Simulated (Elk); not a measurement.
# BaMn2As2: which magnetic order is lowest, part 2 of 2

A self-consistent run ends on one state, which hangs on the start. Several orders of BaMn2As2 are started in Elk and their energies compared.

Elk 11.2.3 (patched build); PBE; all-electron APW+lo, Dirac cores, scalar-relativistic bands.

So far. Step 2 (Start 1: ferro ++): After 25 cycles the largest moment stands at 3.66 μB.

**3. Run 2 (antiferro +-)**

An opposed order shows whether the pairs that it reverses prefer unlike signs.

Input file elk.in:

```
tasks
  0

xctype
  20

rgkmax
  7.0

nempty
  8

swidth
  0.001837

reducebf
  0.5

epsengy
  1e-05

maxscl
  100

lmaxi
  3

spinpol
  .true.

sppath
  './'

avec
  -4.02859327759 4.02859327759 12.64318528189
  4.02859327759 -4.02859327759 12.64318528189
  4.02859327759 4.02859327759 -12.64318528189

atoms
  3
  'Ba.in'
  1
  0.0000000000 0.0000000000 0.0000000000   0.000000 0.000000 0.000000
  'Mn.in'
  2
  0.7500000000 0.2500000000 0.5000000000   0.000000 0.000000 -0.175000
  0.2500000000 0.7500000000 0.5000000000   0.000000 0.000000 0.175000
  'As.in'
  2
  0.6380767200 0.6380767200 0.0000000000   0.000000 0.000000 0.000000
  0.3619232800 0.3619232800 0.0000000000   0.000000 0.000000 0.000000

ngridk
  12 12 12
```

Launch:

```sh
OMP_NUM_THREADS=4 elk
```

Numbers of over 12 decimals in the logs are rounded to 6 here.

The program printed:

```text
Warning(init1): few empty states an atom for a second variation :    8.000000000
 they are its basis, with spin, DFT+U, afieldc (12 by default), in Hartree-Fock and RDMFT; 30 and more for pressures
Warning(gndstate): core states of species 3 leak from the muffin-tin :   0.1427163957E-03

--- INFO.OUT ---
┌─────────────────────────┐
│ Elk code version 11.2.3 │
└─────────────────────────┘

All units are atomic (Hartree, Bohr, etc.)

┌─────────────────────────────────────────────────┐
│ Ground-state run starting from atomic densities │
└─────────────────────────────────────────────────┘

Lattice vectors :
  -4.028593278       4.028593278       12.64318528
   4.028593278      -4.028593278       12.64318528
   4.028593278       4.028593278      -12.64318528

Species : 1 (Ba)
 parameters loaded from : Ba.in
 name : barium
 nuclear charge    :   -56.00000000
 electronic charge :    56.00000000
 atomic mass :    250331.8071
 muffin-tin radius :    2.800000000
 number of radial points in muffin-tin :   1393
 inner part over the whole radius :   0.9950032293E-02
 number on inner part of muffin-tin    :    996
 approximate nuclear radius :   0.9171481901E-04
 number of mesh points to nuclear radius :    504
 atomic positions (lattice), magnetic fields (Cartesian) :
  1 :   0.00000000  0.00000000  0.00000000    0.00000000  0.00000000  0.00000000

Species : 2 (Mn)
 parameters loaded from : Mn.in
 name : manganese
 nuclear charge    :   -25.00000000
 electronic charge :    25.00000000
 atomic mass :    100145.9370
 muffin-tin radius :    2.400000000
 number of radial points in muffin-tin :    993
 inner part over the whole radius :   0.9953723401E-02
 number on inner part of muffin-tin    :    700
 approximate nuclear radius :   0.7074591925E-04
 number of mesh points to nuclear radius :    330
 atomic positions (lattice), magnetic fields (Cartesian) :
  1 :  -0.25000000  0.25000000  0.50000000    0.00000000  0.00000000 -0.17500000
  2 :   0.25000000 -0.25000000  0.50000000    0.00000000  0.00000000  0.17500000

Species : 3 (As)
 parameters loaded from : As.in
 name : arsenic
 nuclear charge    :   -33.00000000
 electronic charge :    33.00000000
 atomic mass :    136573.7220
 muffin-tin radius :    2.400000000
 number of radial points in muffin-tin :    993
 inner part over the whole radius :   0.9862024899E-02
 number on inner part of muffin-tin    :    702
 approximate nuclear radius :   0.7712558785E-04
 number of mesh points to nuclear radius :    341
 atomic positions (lattice), magnetic fields (Cartesian) :
  1 :  -0.36192328 -0.36192328  0.00000000    0.00000000  0.00000000  0.00000000
  2 :   0.36192328  0.36192328  0.00000000    0.00000000  0.00000000  0.00000000

Total number of atoms per unit cell :    5
Total muffin-tin volume :    323.5756657
 ratio of muffin-tin to unit cell volume :   0.3942325800

Spin treatment :
 spin-polarised
 global magnetic field (Cartesian) :    0.000000000       0.000000000       0.000000000
 collinear magnetisation in z-direction

Number of Bravais lattice symmetries :   16
Number of crystal symmetries         :   16
Crystal has inversion symmetry
Real symmetric eigensolver will be used

k-point grid :     12    12    12
k-point offset :    0.000000000       0.000000000       0.000000000
k-point set is reduced with full crystal symmetry group
Total number of k-points :      163

Muffin-tin radius times maximum |G+k| :    7.000000000
 using average radius
Maximum |G+k| for APW functions       :    2.822580645
Maximum (1/2)|G+k|²                   :    3.983480749
Maximum |G| for potential and density :    12.00000000
Constant for pseudocharge density :    8
 order of it for each species :   15  15  15
 order of it for pair densities of each species (exact exchange by exxq0 0: 15) :   12   9   9
Radial integration step length :    1

G-vector grid sizes :     54    54    54
Number of G-vectors :    24021

Maximum angular momentum used for
 APW functions            :    8
 outer part of muffin-tin :    6
 inner part of muffin-tin :    3

Number of empty states         :     40
Total number of valence states :    162
Total number of core states    :     92

Third-order local-orbitals added for an l without core states : T
Total number of local-orbitals :    104

Exchange-correlation functional :     20     0     0
 Perdew-Burke-Ernzerhof, Phys. Rev. Lett. 77, 3865 (1996)
 gradient requirement :    1
 generalised gradient approximation (GGA)

Smearing type :    3
 Fermi-Dirac
Smearing width :   0.1837000000E-02
Effective electronic temperature (K) :    580.0787206

Mixing type :    3
 Broyden mixing, J. Phys. A: Math. Gen. 17, L317 (1984)

Kohn-Sham potential initialised from atomic data

┌──────────────────────────────┐
│ Self-consistent loop started │
└──────────────────────────────┘

┌─────────────────┐
│ Loop number : 1 │
└─────────────────┘

Energies :
 Fermi                       :     0.98190884924120E-01
 sum of occupied eigenvalues :     -8987.6270635189
 electron kinetic            :      15659.048725486
 core electron kinetic       :      14792.584845515
 Coulomb                     :     -30168.098691440
 Coulomb potential           :     -24012.378633027
 nuclear-nuclear             :     -1626.0577025561
 electron-nuclear            :     -33105.146472257
 Hartree                     :      4563.1054833725
 Madelung                    :     -18161.909374927
 xc potential                :     -634.01078199050
 xc effective B-field        :    -0.351200
 external B-field            :      0.000000
 exchange                    :     -462.47980554895
 correlation                 :     -8.539411
 electron entropic           :    -0.30549032779138E-03
 total energy                :     -14980.069488040
 (external B-field energy excluded from total)

Density of states at Fermi energy :    21.04388207
 (states/Hartree/unit cell)

Estimated indirect band gap :   0.3998565591E-02
 from k-point 162 to k-point 43
Estimated direct band gap   :   0.9392868237E-02
 at k-point 158

Charges :
 core                        :    92.00000000
 valence                     :    80.00000000
 interstitial                :    7.747991921
 muffin-tins (core leakage)
  species : 1 (Ba)
   atom 1                    :    53.49334750     (  0.5092232328E-05)
  species : 2 (Mn)
   atom 1                    :    23.94403913     ( -0.2246773381E-06)
   atom 2                    :    23.94403913     ( -0.2246773381E-06)
  species : 3 (As)
   atom 1                    :    31.43529116     (  0.1446879229E-03)
   atom 2                    :    31.43529116     (  0.1446879229E-03)
 total in muffin-tins        :    164.2520081
 total calculated charge     :    171.9994874
 total charge                :    172.0000000
 error                       :   0.5126345404E-03

Moments :
 interstitial                :   0.8125118523E-18
 muffin-tins
  species : 1 (Ba)
   atom 1                    :   0.8381897969E-23
  species : 2 (Mn)
   atom 1                    :    3.082949015
   atom 2                    :   -3.082949015
  species : 3 (As)
   atom 1                    :  -0.4206469718E-21
   atom 2                    :   0.4206469718E-21
 total in muffin-tins        :    0.000000000
 total moment                :   0.8125118523E-18

[... earlier loops left out ...]

┌──────────────────┐
│ Loop number : 19 │
└──────────────────┘

Energies :
 Fermi                       :     0.232271
 sum of occupied eigenvalues :     -8969.3177062921
 electron kinetic            :      15658.015667607
 core electron kinetic       :      14791.965732709
 Coulomb                     :     -30166.179446973
 Coulomb potential           :     -24014.195690871
 nuclear-nuclear             :     -1626.0577025561
 electron-nuclear            :     -33099.217266248
 Hartree                     :      4559.0955218313
 Madelung                    :     -18159.081601537
 xc potential                :     -612.61386183368
 xc effective B-field        :    -0.523822
 external B-field            :      0.000000
 exchange                    :     -462.28145787732
 correlation                 :     -8.526413
 electron entropic           :    -0.29921537380221E-04
 total energy                :     -14978.971680501
 (external B-field energy excluded from total)

Density of states at Fermi energy :    1.651207524
 (states/Hartree/unit cell)

Estimated indirect band gap :   0.8804619283E-02
 from k-point 1 to k-point 158
Estimated direct band gap   :   0.1715366066E-01
 at k-point 158

Charges :
 core                        :    92.00000000
 valence                     :    80.00000000
 interstitial                :    8.014871549
 muffin-tins (core leakage)
  species : 1 (Ba)
   atom 1                    :    53.64750752     (  0.5031679883E-05)
  species : 2 (Mn)
   atom 1                    :    23.62876567     ( -0.2246776489E-06)
   atom 2                    :    23.62876567     ( -0.2246776489E-06)
  species : 3 (As)
   atom 1                    :    31.54004479     (  0.1427163957E-03)
   atom 2                    :    31.54004479     (  0.1427163957E-03)
 total in muffin-tins        :    163.9851285
 total calculated charge     :    171.9994945
 total charge                :    172.0000000
 error                       :   0.5054686783E-03

Moments :
 interstitial                :   0.1154252025E-16
 muffin-tins
  species : 1 (Ba)
   atom 1                    :   0.7819448923E-22
  species : 2 (Mn)
   atom 1                    :    3.748898763
   atom 2                    :   -3.748898763
  species : 3 (As)
   atom 1                    :  -0.4017137326E-20
   atom 2                    :   0.4017137326E-20
 total in muffin-tins        :    0.000000000
 total moment                :   0.1154252025E-16

┌──────────────────────────────┐
│ Self-consistent loop stopped │
└──────────────────────────────┘

Warning : core states of species 3 leak from the muffin-tin :   0.1427163957E-03

Wrote STATE.OUT
```

Run time: 18 min. Hardware: 4 threads of Arm Neoverse V2, shared host; peak memory 0.75 GiB.

Spin moment in the muffin-tin sphere by atom:

```
atom  spin moment in the muffin-tin sphere (μB)
 Ba1                                       0.00
 Mn2                                       3.75
 Mn3                                      -3.75
 As4                                       0.00
 As5                                       0.00
```

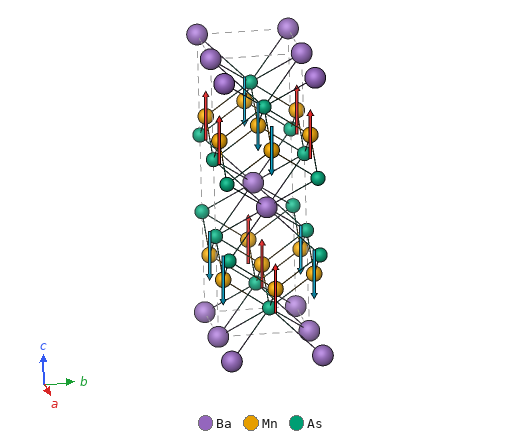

Spin moment in the muffin-tin sphere as arrows, the longest 3.75 μB. Up and down stand for the sign. Arrows give size and sign along the axis of quantisation, drawn up and down the page. The two directions have two colours. 2×1×1 conventional cells are drawn. Some periodic images of atoms are drawn too.

Read from the output:

* density of states at the Fermi level: 0.06068 states/eV/cell
* moment between the spheres: 0 μB
* magnetization: 0 μB
* final state: antiferromagnetic

It lies 392 meV a seeded atom under the first start, and its largest moment is 3.75 μB against 3.66 μB.

**4. Run 3 (no spin polarisation)**

This run holds no moments, which gives a state to set the others against.

Changes to elk.in since step 3:

```diff
@@ -15,5 +15,2 @@
 
-reducebf
-  0.5
-
 epsengy
@@ -26,5 +23,2 @@
   3
-
-spinpol
-  .true.
 
@@ -45,4 +39,4 @@
   2
-  0.7500000000 0.2500000000 0.5000000000   0.000000 0.000000 -0.175000
-  0.2500000000 0.7500000000 0.5000000000   0.000000 0.000000 0.175000
+  0.7500000000 0.2500000000 0.5000000000   0.000000 0.000000 0.000000
+  0.2500000000 0.7500000000 0.5000000000   0.000000 0.000000 0.000000
   'As.in'
```

Launch:

```sh
OMP_NUM_THREADS=4 elk
```

The program printed:

```text
Warning(gndstate): core states of species 3 leak from the muffin-tin :   0.1413780764E-03

--- INFO.OUT ---
┌─────────────────────────┐
│ Elk code version 11.2.3 │
└─────────────────────────┘

All units are atomic (Hartree, Bohr, etc.)

┌─────────────────────────────────────────────────┐
│ Ground-state run starting from atomic densities │
└─────────────────────────────────────────────────┘

Lattice vectors :
  -4.028593278       4.028593278       12.64318528
   4.028593278      -4.028593278       12.64318528
[...]
atom 2                    :    23.68440062     ( -0.2246773398E-06)
  species : 3 (As)
   atom 1                    :    31.46166815     (  0.1413780764E-03)
   atom 2                    :    31.46166815     (  0.1413780764E-03)
 total in muffin-tins        :    163.9403427
 total calculated charge     :    171.9995134
 total charge                :    172.0000000
 error                       :   0.4865889299E-03

┌──────────────────────────────┐
│ Self-consistent loop stopped │
└──────────────────────────────┘

Warning : core states of species 3 leak from the muffin-tin :   0.1413780764E-03

Wrote STATE.OUT

[key lines of the parts left out:]
total energy                :     -14978.883299330
```

It took 2.2 min on 4 threads; peak memory 0.36 GiB; 8.8 min of CPU time.

Read from the output:

* density of states at the Fermi level: 11.03 states/eV/cell
* final state: non-magnetic (no spin polarisation)

It lies 810 meV a seeded atom over the first start.

**5. Energies of the orders**

These are free energies at a smearing of 0.05 eV, so its entropy term is in the differences. They are divided by the number of seeded atoms, so that cells of unlike size compare.

Orders:

```
               start        final state  typed order kept  energy over the lowest (meV a seeded atom)  largest sphere moment (μB)  net moment (μB a primitive cell)  DOS at the Fermi level (states/eV a primitive cell)  mesh matched  CPU time (s)
            ferro ++      ferromagnetic               yes                                       392.4                        3.66                             7.794                                                4.562           yes          5727
        antiferro +-  antiferromagnetic               yes                                           0                       3.749                                 0                                              0.06068           yes          4284
no spin polarisation       non-magnetic                 -                                        1202                           0                                 0                                                11.03           yes           525
```

**6. Results**

```json
{"lowest state found": "antiferromagnetic (typed antiferro +-)", "largest site moment": "3.75 μB", "next state": "ferromagnetic, 392 meV a seeded atom higher", "energy gained by spin polarisation": "1202 meV a seeded atom"}
```

What this shows: The lowest state found is antiferromagnetic, reached from the start antiferro +-, with moments up to 3.75 μB. The next state costs 392 meV a seeded atom. This is the lowest of 3 finished starts, no proof of the ground state. Computed site moments are spin alone, inside the muffin-tin sphere; measured ones also hold the orbital part and what lies outside the sphere, and fluctuations can lower them.

Computed beside measured:

| quantity | measured | PBE |
| --- | --- | --- |
| moment (Mn) (μB) | 3.88 | 3.75 (-3.4 %) |

Measured values from arxiv:1110.4969 (2011).

**Verdict.** The moment is off by -3.4 %. No cell relaxation is part of this session.

[Logs and program files are shortened in this print: banners, set-up blocks, solver, clock and traceback lines can be left out without a mark of their own.]

[Logs are printed without paths, hosts, clocks, repeated set-up lines and the standing remarks that a program may print on its own settings, such as how far it seeks lower states.]

[Hosts, paths, dates, database ids (printed as entryN), source tags and the programs' standing remarks are cut or masked in the printed files.]

[Where a cell is said to come from a database of computed structures, the database is the Materials Project.]
